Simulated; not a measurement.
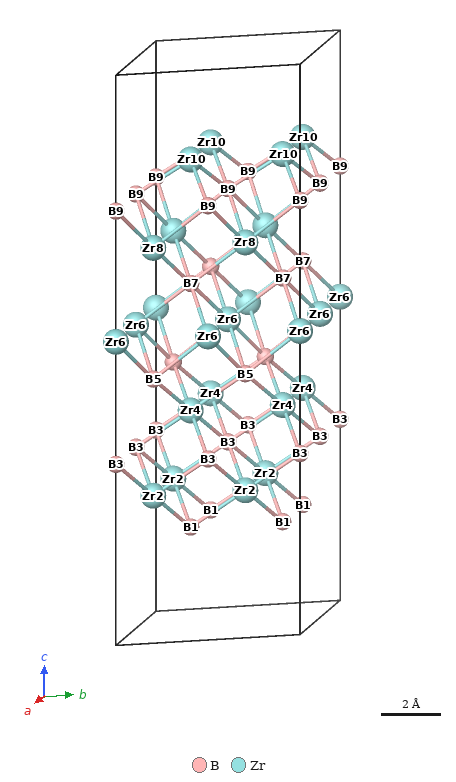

*The structure as given in the input (ball-and-stick view of the 2 × 2 repeat of the cell, with the vacuum cut short, seen slightly off an axis; atoms are numbered from 1 in the order of the input).*

## Single-point calculation, with input and output: ZrB

- system: ZrB (slab, 10 atoms in the cell)
- method: DFT PBE, scalar-relativistic, plane waves, PAW, no spin polarisation

The structure derives from an entry of the Crystallography Open Database. It belongs to a series of runs on one base structure; here: clean surface. Figures and captions count atoms from 1; the log counts them from 0 in places.

Input
```yaml
crystal:
  lattice:
    - [3.28804653, 0.0, 0.0]
    - [-1.64402327, 2.84753183, 0.0]
    - [0.0, 0.0, 30.0810543942]
  atoms:
    - { symbol: B, position: [0.3333333335, 0.6666666659, 0.2991916401] }
    - { symbol: Zr, position: [0.6666666675, 0.3333333335, 0.3438157201] }
    - { symbol: B, position: [0.0, 0.0, 0.3884398001] }
    - { symbol: Zr, position: [0.3333333335, 0.6666666659, 0.43306388] }
    - { symbol: B, position: [0.6666666675, 0.3333333335, 0.47768796] }
    - { symbol: Zr, position: [0.0, 0.0, 0.5290751028] }
    - { symbol: B, position: [0.3333333335, 0.6666666659, 0.5788812785] }
    - { symbol: Zr, position: [0.6666666675, 0.3333333335, 0.628356589] }
    - { symbol: B, position: [0.0, 0.0, 0.6791359848] }
    - { symbol: Zr, position: [0.3333333335, 0.6666666659, 0.7211701145] }
basis:
  ecutwfc: 420.0
  fft_grid_basis: typed
kpoints:
  mp_grid: { grid: [21, 21, 1] }
hamiltonian:
  xc: pbe
scf:
  occupations: { method: gaussian, width: 0.1 }
output:
  forces: true
  eigenvalues: true
  band_densities:
    - { e_range: [-2.0, -1.0] }
    - { e_range: [-1.0, -0.5] }
    - { e_range: [-0.5, -0.25] }
    - { e_range: [-0.25, 0.0] }
    - { e_range: [0.0, 0.25] }
    - { e_range: [0.25, 0.5] }
    - { e_range: [0.5, 1.0] }
    - { e_range: [1.0, 1.5] }
  band_residual_tolerance: 1.0e-05
  write_potential: true
  elf: true
  write_density: true
  volumetric_format: npy
efield:
  axis: 3
  dipole_correction: true
  ramp_width: 0.04
checkpoint:
  read: start.run
  write: ck
  compress: false
  write_wavefunctions: false
  write_every: 100000
```

Machine: 1 thread of Arm Neoverse V2, 24 GiB of memory available, shared host.

Run as:
```bash
dft run input.yaml --threads 1 --pin off --max-ram 2211MiB --backend cpu --events-out ev --progress --plain --runs-dir out
```

What the program printed
```
Engine: dft, aarch64-unknown-linux-gnu
Pseudopotentials: kind: paw
Pseudopotential: B, paw, valence charge 3, recommended cutoff 420 eV (normal), B.paw
Pseudopotential: Zr, paw, valence charge 12, recommended cutoff 420 eV (normal), Zr.paw
Functional definition: PBE
  parameter kappa = 0.804
  parameter beta = 0.06672455060314922
  exchange = pbe_x(kappa = kappa, mu = beta*pi^2/3)
  correlation = pbe_c(beta = beta)
Crystal: 10 atoms, lattice volume = 281.643 Å³
Basis set: ecut = 420 eV, 5609 PW (Γ), exchange–correlation on 48×48×432 points (8 copies of the dense FFT grid, shifted against one another)
Bands: 48, of which v1, the nominal top of the filled ones, is band 38 counted from 1 (37 counted from 0)
Symmetry: 6 space group operations
Space group: P3m1 (ITA 156), of the structure as read, at distance tolerance 6.6e-5 Å
k-points: 48 of 441 (time reversal used)
Non-local potential: B, projectors of the file, l = 0: 2, l = 1: 2, l = 2: 1
Non-local potential: Zr, projectors of the file, l = 0: 3, l = 1: 2, l = 2: 2, l = 3: 2
PAW form: soft (Blöchl's): semilocal exchange-correlation on the pseudo side does not see the compensation charge
PAW one-centre angular grid: B, 110 points (default); XC on 64 Gauss nodes
PAW one-centre angular grid: Zr, 590 points (default); XC on 64 Gauss nodes
Initial density: read from a saved state, or passed on in memory by an earlier SCF of this step, an earlier step, the calling program or the single point that the run made first
Initial wavefunctions: pseudopotential atomic-orbital guess
Functional: x = pbe(κ = 0.804, μ = 0.2195149727645171), c = pbe(β = 0.06672455060314922)
iter 1 solved again at ethr=6.74e-5 eV; its pass at ethr=3.10e-3 eV (dr2=5.05e-2 eV) is discarded
SCF iter   1: F=—  HF=-21697.764086 eV  |F-HF|=—  |Δ(HF+E_count)|=         —  Δρ=6.39e-4  dr2=2.74e-2  ethr=6.74e-5  p=0.065 e·Å  D=4.16e-2 V/Å  ΔV_dip=-1.25 eV  dr2_dipole=2.31e-4  V_vac-E_F(+/−)=4.18/5.43 eV  ⟨swp⟩=2.1  Hψ=13991  notcnv=0
efield: sawtooth ramp at fractional position 0.9800 (handed on by an earlier solve), width 0.0400; the density the first Hamiltonian is built on has a dipole p = 0.065 e·Å; the dipole correction subtracts the counter field D = 4.16e-2 V/Å, which shifts the + side's vacuum level by -1.25 eV against the − side's; the planar-averaged density in the ramp window peaks in size at 1.2e-6 e/Å³
preconditioner: auto → LDOS  [metal: Δε(μ)=0.015 eV  Ē_g=4.896 eV  σ=0.100 eV  W_gap=0.09  n_scr=20 (ndim 8)  ℏωp=13.1 eV  f_vac=0.455  D(μ)=7.74/eV (n_scr^D=38)  β→1.0]
SCF iter   2: F=—  HF=-21697.763332 eV  |F-HF|=—  |Δ(HF+E_count)|=   7.54e-4  Δρ=2.18e-4  dr2=1.06e-3  ethr=3.65e-5  p=0.064 e·Å  D=4.12e-2 V/Å  ΔV_dip=-1.24 eV  dr2_dipole=1.96e-4  V_vac-E_F(+/−)=4.15/5.39 eV  ⟨swp⟩=1.0  Hψ=2309  notcnv=0
SCF iter   3: F=—  HF=-21697.763325 eV  |F-HF|=—  |Δ(HF+E_count)|=   7.10e-6  Δρ=8.70e-5  dr2=9.77e-5  ethr=1.42e-6  p=0.064 e·Å  D=4.12e-2 V/Å  ΔV_dip=-1.24 eV  dr2_dipole=2.24e-5  V_vac-E_F(+/−)=4.15/5.39 eV  ⟨swp⟩=2.0  Hψ=3070  notcnv=0
SCF iter   4: F=—  HF=-21697.763321 eV  |F-HF|=—  |Δ(HF+E_count)|=   4.87e-6  Δρ=1.99e-5  dr2=5.83e-6  ethr=1.30e-7  p=0.064 e·Å  D=4.12e-2 V/Å  ΔV_dip=-1.24 eV  dr2_dipole=1.69e-6  V_vac-E_F(+/−)=4.15/5.38 eV  ⟨swp⟩=2.0  Hψ=3156  notcnv=0
SCF iter   5: F=—  HF=-21697.763321 eV  |F-HF|=—  |Δ(HF+E_count)|=   8.10e-7  Δρ=5.12e-6  dr2=1.28e-7  ethr=7.78e-9  p=0.064 e·Å  D=4.12e-2 V/Å  ΔV_dip=-1.24 eV  dr2_dipole=4.34e-9  V_vac-E_F(+/−)=4.15/5.38 eV  ⟨swp⟩=2.2  Hψ=3346  notcnv=0
SCF iter   6: F=-21697.763322 eV  HF=-21697.763321 eV  |F-HF|=4.50e-8  |Δ(HF+E_count)|=   1.43e-7  Δρ=2.19e-6  dr2=2.35e-8  ethr=1.33e-10  p=0.064 e·Å  D=4.12e-2 V/Å  ΔV_dip=-1.24 eV  dr2_dipole=2.59e-9  V_vac-E_F(+/−)=4.15/5.38 eV  ⟨swp⟩=27.0  Hψ=22426  notcnv=0
SCF 1 converged in 6 iterations: F = -21697.763322 eV  dr2 = 2.35e-8
  greatest PAW one-centre occupation: 0.996 electrons in one spin orbital (limit 2), on the Zr atom at site 9 (counted from 0), in its partial waves of l = 0
WARN: The output density's exchange-correlation potential varies sharply where the density is thin. Do not read a vacuum level from v_tot or v_xc, or from such a field of the output density. On a cell that repeats whose density bears no net charge and no dipole along the vacuum's axis use v_es (v_loc + v_h of the components); under efield.dipole_correction with no amplitude use v_es + v_field, which holds any external_charges[].barrier, or the levels of the report's work_function block, which leave it out; under a non-zero efield.amplitude the vacuum is tilted and has no level; on a cell that repeats and bears such a dipole with no correction it is tilted too, and efield.dipole_correction with no amplitude gives each side of its ramp a level where efield: is served; in a cell that repeats whose density bears a net charge (total_charge, or a fill off its count) it is curved and has none; of a slab under crystal.periodic whose density bears no net charge use v_es, which has a level on each side, short of where the two are joined; of another it falls or rises all the way out and has none; of a slab beside external_charges read slab_vacuum_level instead, which it has where they leave it neutral. The grid or the basis barely resolves most such structure, and the values can differ between equally converged runs; as a rule a tighter scf.convergence.dr2_threshold does not remove it. Where the density itself ripples (under the LDA too) a higher basis.ecutwfc lessens it. The files hold the spikes' plane waves up to the density's cutoff. Files: v_tot_of_output_density and the like, and their columns of v_z.tsv (output.write_potential); v_xc_of_output_density and the like, and their columns of v_comp_z.tsv (output.write_potential_components). Measured: with its Gaussian average of σ = 0.25 Å subtracted twice, the exchange-correlation potential is over 0.1 eV at 1 of the grid points where the equally averaged density (valence and model cores) is under 1e-3 e/Å³, and 0.133 eV at the most among them, at an averaged density of 9.3e-9 e/Å³. The input density's (outcome.potential() and, of a run that writes arrays, v_tot and v_xc) is over 0.1 eV, so measured, at 83 points of its own thin density, 0.134 eV at the most. See output.write_potential in the manual, Limitations
SCF converged after 6 iterations
Free energy (F): -21697.763322 eV
Harris-Foulkes:  -21697.763321 eV  (|F-HF|=4.50e-8)
Internal energy: -21697.724553 eV  (E = F + TS)
E sigma→0 (E₀):  -21697.743937 eV
Entropy (-TS):   -0.038768 eV (-3.877 meV/atom)
Fermi energy:    4.245399 eV
Dipole field:    D = 0.041237 V/Å  (p = 0.064184 e·Å, saw-weighted, corrected)
Work function:   Φ+ = 4.1439 eV   Φ− = 5.3844 eV
Levels:          The Fermi level and band energies are counted from a zero that moves with the ramp; work functions are not
--- Per-component energies (eV) ---
  E_band       = -1019.246018
  E_kinetic    = 1912.251769
  E_local      = -78845.822749  (includes V_loc(G=0)·N_el)
  E_nonlocal   = 464.506091
  E_hartree    = 38508.820866
  E_xc         = -972.596200
  E_vxc        = -1150.230140  (∫ρ·V_xc dr)
  E_paw        = -15163.378867  (= ΣΔE_a)
  E_vpaw       = -415.547145  (= ΣTr[D̂ρ^β])
  E_aug_tail   = 0.000104  (compensation charges beyond the density's cutoff)
  E_efield     = 0.001323  (sawtooth field / dipole correction)
  E_vefield    = -2.026492  (∫n·V_field dr)
  E_ewald      = 32398.493108
  E_smearing   = -0.038768  (= −TS)
  E_closure    = -0.000000  (closes the sum)
  Σ components = -21697.763322   (vs F -21697.763322, Δ=0.00e0)
--- Forces (eV/Å), atoms counted from 1 ---
  atom   1  B     -0.00000000     0.00000000    -0.69386075
  atom   2  Zr    -0.00000000     0.00000000    -0.74457722
  atom   3  B      0.00000000    -0.00000000    -0.64867070
  atom   4  Zr    -0.00000000     0.00000000     0.68035659
  atom   5  B     -0.00000000     0.00000000     1.34238963
  atom   6  Zr     0.00000000     0.00000000     0.09364237
  atom   7  B     -0.00000000    -0.00000000    -0.03015734
  atom   8  Zr     0.00000000     0.00000000    -0.00226317
  atom   9  B      0.00000000    -0.00000000     0.00489390
  atom  10  Zr    -0.00000000     0.00000000    -0.00174824
  max |Σ_I F_I| component: 5.08e-6 eV/Å
--- Band table (eV; the first three rows and the last of 48) ---
  k-point 0: bands = ["-44.2435", "-43.2899", "-43.1488", "-42.9384", "-42.6412", "-22.4799", "-21.9969", "-21.9969", "-21.5376", "-21.3720", "-21.2387", "-21.0758", "-21.0758", "-20.9302", "-20.9302", "-20.7794", "-20.7794", "-20.7626", "-20.4831", "-20.4831", "-4.0037", "-3.6264", "-2.8721", "-1.9920", "-0.6903", "0.3648", "1.2617", "2.5763", "3.1053", "3.1053", "3.3454", "3.3454", "3.6500", "3.9653", "4.1755", "4.1755", "4.8431", "5.0055", "5.0055", "5.9076", "5.9076", "6.7697", "6.7697", "6.9342", "6.9871", "6.9871", "7.4407", "7.4407"]
  k-point 1: bands = ["-44.2419", "-43.2882", "-43.1472", "-42.9366", "-42.6395", "-22.4773", "-22.0122", "-22.0004", "-21.5336", "-21.3682", "-21.2376", "-21.0908", "-21.0793", "-20.9458", "-20.9335", "-20.8046", "-20.7834", "-20.7535", "-20.4993", "-20.4866", "-3.9518", "-3.5791", "-2.8328", "-1.9637", "-0.6821", "0.3923", "1.2759", "2.5258", "3.0836", "3.1352", "3.2938", "3.3706", "3.6588", "3.9830", "4.1134", "4.1967", "4.8480", "4.8757", "5.0209", "5.7578", "5.9343", "6.4447", "6.5235", "6.7776", "7.0017", "7.0637", "7.4985", "7.5507"]
  k-point 2: bands = ["-44.2371", "-43.2834", "-43.1425", "-42.9313", "-42.6346", "-22.4696", "-22.0564", "-22.0103", "-21.5222", "-21.3573", "-21.2349", "-21.1334", "-21.0894", "-20.9906", "-20.9433", "-20.8593", "-20.7949", "-20.7457", "-20.5458", "-20.4967", "-3.7990", "-3.4407", "-2.7194", "-1.8862", "-0.6786", "0.4883", "1.3264", "2.4105", "2.9674", "3.2146", "3.2194", "3.4398", "3.6293", "3.9209", "4.0876", "4.2513", "4.4795", "4.9178", "5.0496", "5.3857", "5.9605", "5.9627", "6.2300", "6.4790", "6.9521", "7.0582", "7.4618", "7.6534"]
  k-point 47: bands = ["-44.1604", "-43.2050", "-43.0654", "-42.8449", "-42.5544", "-22.4708", "-22.4367", "-22.3417", "-21.5446", "-21.5349", "-21.4293", "-21.3964", "-21.3187", "-21.3030", "-21.2817", "-21.1988", "-21.1668", "-20.9421", "-20.8863", "-20.7355", "-1.3033", "-1.0172", "-0.9564", "-0.9072", "-0.7523", "1.4157", "1.7883", "1.8229", "2.1781", "2.2126", "2.5120", "2.7524", "2.8962", "2.9860", "3.2199", "3.3154", "3.4952", "3.6136", "4.3447", "4.5929", "4.8789", "5.1458", "7.3504", "8.0652", "8.3198", "8.5618", "8.7773", "8.9310"]
--- Band densities, each state counted as filled ---
  window                                       electrons  max residual (eV)  cut levels
  e_range: [-2, -1]                            10.562358             3.5e-9           0
  e_range: [-1, -0.5]                           5.210884             3.4e-9           0
  e_range: [-0.5, -0.25]                        1.609977             3.5e-9           0
  e_range: [-0.25, 0]                           1.750567             4.8e-9           0
  e_range: [0, 0.25]                            2.213152             5.0e-6           0
  e_range: [0.25, 0.5]                          1.097506             3.5e-6           0
  e_range: [0.5, 1]                             2.589569             3.5e-6           0
  e_range: [1, 1.5]                             1.387755             3.4e-6           0
```

File band_densities.tsv
```
# window	n_electrons	max_residual_ev	n_cut_levels
# fermi_ev = 4.245399
# range_zeros_ev = 4.245399
# range_zeros_ev: from where a range's energies are measured, in spin up and in spin down where the run solves two channels
e_range_-2_-1	10.562358	3.498e-9	0
e_range_-1_-0.5	5.210884	3.434e-9	0
e_range_-0.5_-0.25	1.609977	3.476e-9	0
e_range_-0.25_0	1.750567	4.841e-9	0
e_range_0_0.25	2.213152	4.992e-6	0
e_range_0.25_0.5	1.097506	3.502e-6	0
e_range_0.5_1	2.589569	3.498e-6	0
e_range_1_1.5	1.387755	3.414e-6	0
```

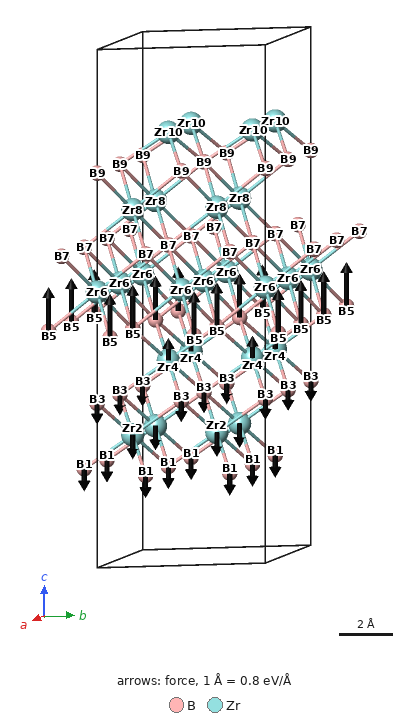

*Forces on the atoms as black arrows (ball-and-stick view of the 2 × 2 repeat of the cell, with the vacuum cut short, seen slightly off an axis; bonded neighbours outside the cell are drawn too; atoms are numbered from 1 in the order of the input); the smallest are left out.*

The largest act on B5 (1.34 eV/Å); Zr2 (0.74 eV/Å); B1 (0.69 eV/Å); Zr4 (0.68 eV/Å), among others. The geometry is not a stationary point of this energy.

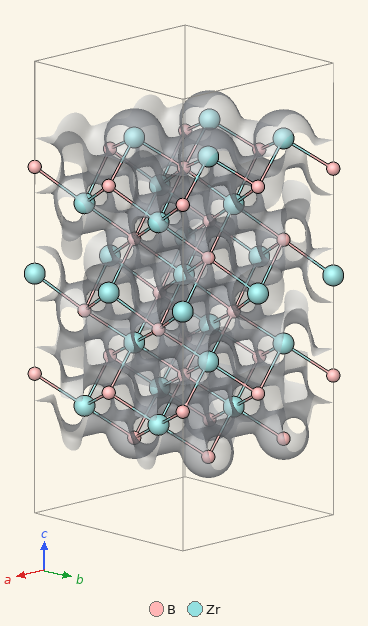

*Isosurface of the valence pseudo-density at 0.3 e/Å³ (grey), seen at an oblique angle. Sticks mark near contacts.*

At this value the density is joined into sheets; it holds about 80 % of the electrons treated as valence (semicore included). On the grid the lowest density along these lines, outside the cores, is 0.49 e/Å³ (Zr–B, 2.28 Å), 0.45 e/Å³ (Zr–B, 2.32 Å) and 0.38 e/Å³ (Zr–B, 2.41 Å). The fields are those of the smooth PAW valence density.

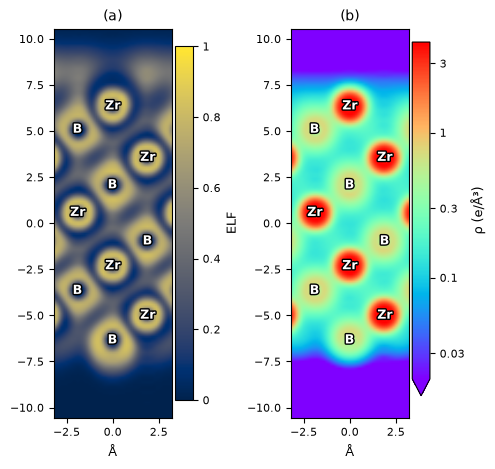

*(a) ELF; (b) valence charge density (pseudo) on the (110) plane of the calculation cell, a cut from vacuum to vacuum.*

The section cuts through B and Zr sites. Zr–B (2.28 Å): the density is about 0.52 e/Å³ at the midpoint; the ELF is about 0.30 at the midpoint; no shared pair; the contact is polar. Zr–B (2.33 Å): ρ is about 0.47 e/Å³ halfway; the ELF peaks at about 0.75 in the valence shell of B, 0.7 Å from its nucleus, and drops to about 0.25 between the two atoms; no shared pair; the contact is polar. Zr–B (2.41 Å): ρ is about 0.39 e/Å³ halfway; the ELF is about 0.25 at the midpoint (a polar contact without a shared pair, in a metal). The density dies away to nearly zero in the vacuum. The strong features right at Zr lie inside the PAW spheres (semicore, d or f shells) and say nothing about bonding.

Summary

```json
{"quantity": "outcome", "value": "converged"}
{"quantity": "electrons treated", "value": "75"}
{"quantity": "free energy", "value": "−21697.7633 eV"}
{"quantity": "work function, top face", "value": "4.14 eV"}
{"quantity": "work function, bottom face", "value": "5.38 eV"}
{"quantity": "Fermi energy", "value": "4.245 eV"}
{"quantity": "gap on the k-point mesh", "value": "none (metallic)"}
{"quantity": "work function (upper face)", "value": "4.14 eV"}
{"quantity": "largest force (length of the vector)", "value": "1.342 eV/Å"}
{"quantity": "wall time", "value": "77 s"}
{"quantity": "peak memory", "value": "0.72 GiB"}
```

Notes

Warnings of the run: the exchange-correlation potential is rough where the density is thin.
